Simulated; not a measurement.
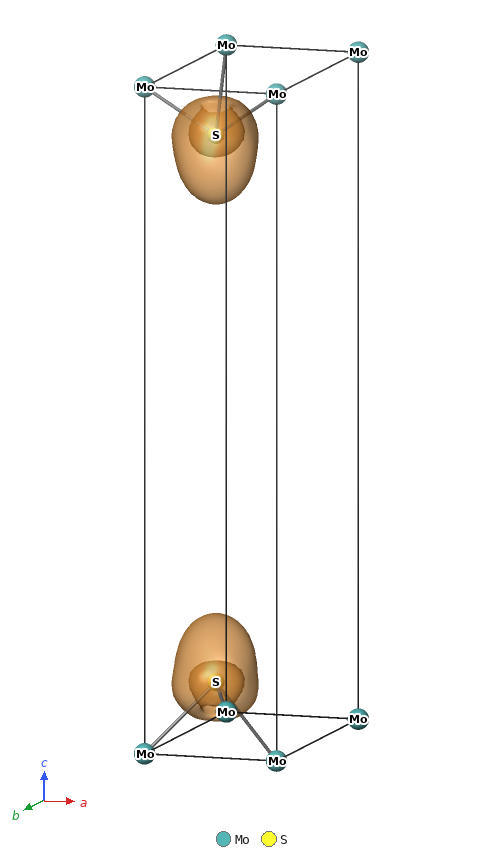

Figure 1: MoS2. Isosurface of the ELF at 0.75 (orange), seen at an oblique angle. Core shells and regions of very low density are left out. Sticks mark near contacts.

Space group P-6m2; a structure from a database of computed crystals, not necessarily the ambient phase; changed on purpose from its base cell (shift of S2 along [0 0 1], its symmetry partners moved alike: +0.000 A in the relaxed cell; c/a of the conventional cell at fixed volume 5.4572); not relaxed (largest force 0.4 eV/Å); computed without spin polarisation; PAW files of the earlier set (soft_1).

The calculation used DFT LDA+D3(BJ), scalar-relativistic, plane waves, PAW.

Core electrons are frozen (PAW), and the valence fields are smoothed inside the atomic spheres.

```
Mo S
1.0
     3.11853    0.00000    0.00000
    -1.55926    2.70073    0.00000
     0.00000    0.00000   17.01844
Mo S
1 2
Direct
  0.00000 0.00000 0.00000
  0.33333 0.66667 0.08992
  0.33333 0.66667 0.91008
```

What do the ELF domains correspond to?

At this value the surface marks out two regions wrapped around S (the valence shell of each), counted in one cell of 3 atoms. Regions shared between cells count once. Along the contacts the grid gives the following. Mo–S (2.36 Å): the ELF peaks at about 0.85 in the valence shell of S, 0.8 Å from its nucleus, and is about 0.45 at the midpoint.

Does the calculation make it a metal, or give it a gap?

It is gapped, with a Kohn–Sham gap of 1.8 eV on the k-point mesh, an upper bound to the gap of this method.

Run time: the LDA+D3(BJ) single point behind this (3 atoms in its input) took 23 s (wall time) on one thread of Arm Neoverse N1, with a peak memory of 0.36 GiB. The command was `dft run input.yaml --threads 1 --pin off --max-ram 2048MiB --backend cpu --events-out ev --progress --plain --runs-dir out`. The host was shared, so the time is rough. The program was a development build.
